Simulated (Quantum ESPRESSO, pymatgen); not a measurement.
# Which functional gets the lattice constants of TiSb₂ right?

TiSb₂ in the tetragonal space group I4/mcm, with a = 6.660 Å and c = 5.818 Å, as measured (doi:10.1021/ic070284p). The cell and the atoms were relaxed at zero pressure with five functionals in Quantum ESPRESSO.

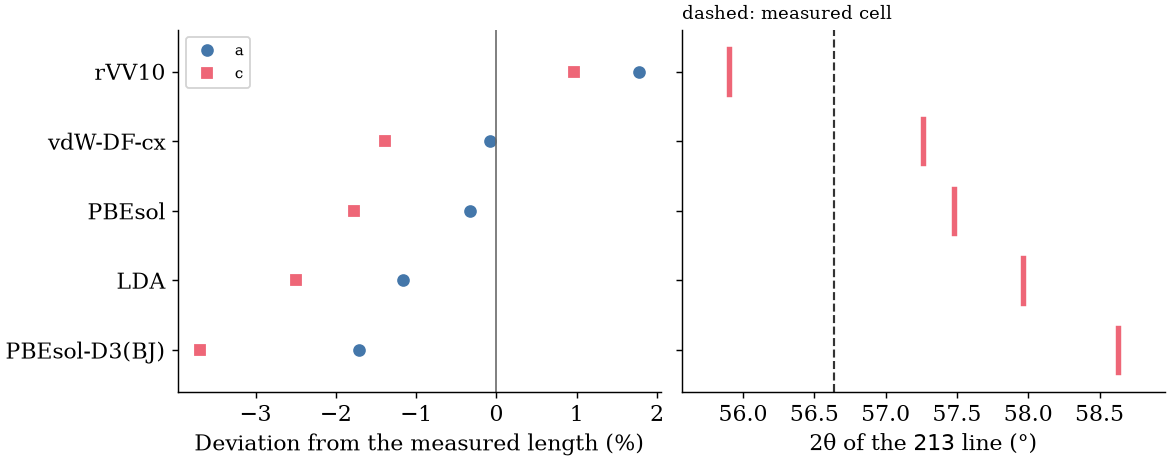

vdW-DF-cx comes closest to the measured volume (−1.6 %); PBEsol-D3(BJ) gives the smallest cell (−7.0 %) and rVV10 the largest (+4.6 %). The dispersion correction in PBEsol-D3(BJ) makes the cell's volume 4.7 % smaller than with PBEsol alone. In a powder pattern that matters: with Cu Kα radiation (1.5418 Å) the (213) line stands at 56.63° for the measured cell and between 55.90° and 58.63° for the computed ones. The computed cells leave out thermal expansion and zero-point motion, which usually make a real cell slightly larger; it was measured at 293 K.

```
   functional  a (Å)  c (Å)  volume (%)
     measured  6.660  5.818            
PBEsol-D3(BJ)  6.546  5.603        −7.0
          LDA  6.582  5.673        −4.8
       PBEsol  6.638  5.715        −2.4
    vdW-DF-cx  6.654  5.737        −1.6
        rVV10  6.778  5.874        +4.6
```

What the underlying runs cost (TiSb2), on shared hosts:

| program | run | level | atoms | k-mesh | cutoff | hardware | wall time |
| --- | --- | --- | --- | --- | --- | --- | --- |
| pymatgen | X-ray powder pattern | – | – | – | – | 4 threads of Arm Neoverse V1 | 1.9 s |
| Quantum ESPRESSO's pw.x | cell relaxation | PBEsol | 6 | 8×8×8 | 544.2 eV | 4 MPI ranks of Arm Neoverse V1 | 11 min |
| Quantum ESPRESSO's pw.x | cell relaxation | LDA | 6 | 8×8×8 | 544.2 eV | 4 MPI ranks of Arm Neoverse V1 | 10 min |
| Quantum ESPRESSO's pw.x | cell relaxation | PBEsol-D3(BJ) | 6 | 8×8×8 | 544.2 eV | 4 MPI ranks of Arm Neoverse V1 | 12 min |
| Quantum ESPRESSO's pw.x | cell relaxation | vdW-DF-cx | 6 | 8×8×8 | 544.2 eV | 4 MPI ranks of Arm Neoverse V1 | 12 min |
| Quantum ESPRESSO's pw.x | cell relaxation | rVV10 | 6 | 8×8×8 | 544.2 eV | 4 MPI ranks of Arm Neoverse V1 | 11 min |

[This study's Quantum ESPRESSO runs used version 7.5.]
